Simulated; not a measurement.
**CsI (Pm-3m): refractive index against wavelength**

The refractive index of CsI (Pm-3m) below the direct gap (3.97 eV on the mesh) is read from one computed spectrum, n = √(Re ε).

Cell: a, b, c = 4.567, 4.567, 4.567 Å (primitive vectors), 2 atoms.

Method: PBE, independent particles, k-mesh 8×8×8 with interpolation inside its cells, Gaussian parameter 0.15 eV.

Launch of the response step: `dft run input.yaml --threads 4 --pin off --max-ram 8192MiB --backend cpu --events-out ev --progress --plain --runs-dir out`. The run took 12 s, on 4 threads of Arm Neoverse V1, on a shared host.

| wavelength (nm) | photon energy E (eV) | n |
| --- | --- | --- |
| 1310 | 0.946 | 1.9434 |
| 1064 | 1.165 | 1.9504 |
| 850 | 1.459 | 1.9624 |
| 700 | 1.771 | 1.9790 |
| 633 | 1.959 | 1.9910 |
| 532 | 2.331 | 2.0204 |
| 450 | 2.755 | ? |

In the single-oscillator model n² − 1 = E₀E_d/(E₀² − E²), so 1/(n² − 1) = E₀/E_d − E²/(E₀E_d) is linear in E².

Working, on the rows shown:

| x = E² (eV²) | y = 1/(n² − 1) |
| --- | --- |
| 0.895757 | 0.360126 |
| 1.35784 | 0.356626 |
| 2.12762 | 0.350752 |
| 3.13716 | 0.342884 |
| 3.83641 | 0.337373 |
| 5.43137 | 0.324463 |

Means: x̄ = 2.7977, ȳ = 0.34537. Σ(x − x̄)(y − ȳ) = -0.1121, Σ(x − x̄)² = 14.27. Slope = -0.1121 / 14.27 = -0.007855; intercept = ȳ − slope · x̄ = 0.36735. Turned back into n, the line misses the rows shown by at most 0.00052.

Task: Predict the last column of the withheld row from the fit.

Result: At x = 7.5912 the line gives y = 0.30772, that is 2.0615. The run gave 2.0654, so the extrapolation is off by 0.0039, 3 % of the range in the table.

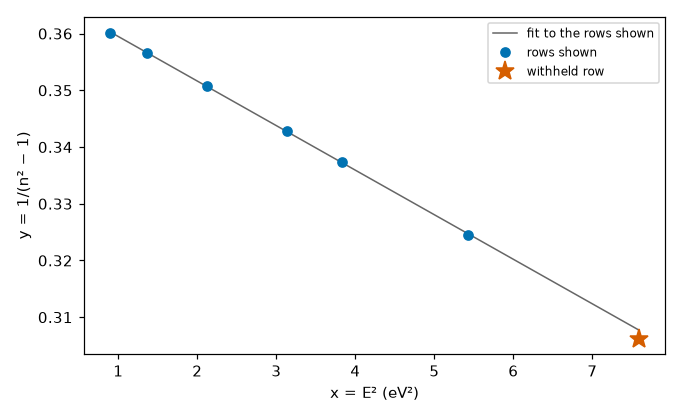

Refitted with all rows, the slope is -0.008039 and the intercept 0.36777. These give E₀ = √(intercept/−slope) = 6.76 eV and E_d = E₀/intercept = 18.4 eV; E₀ is 1.7 times the direct gap. The electronic limit at long wavelengths, without lattice vibrations, is n = √(1 + 1/intercept) = 1.928. Excitons are left out and so are local fields; PBE gaps are as a rule too small. Spin-orbit coupling is left out.
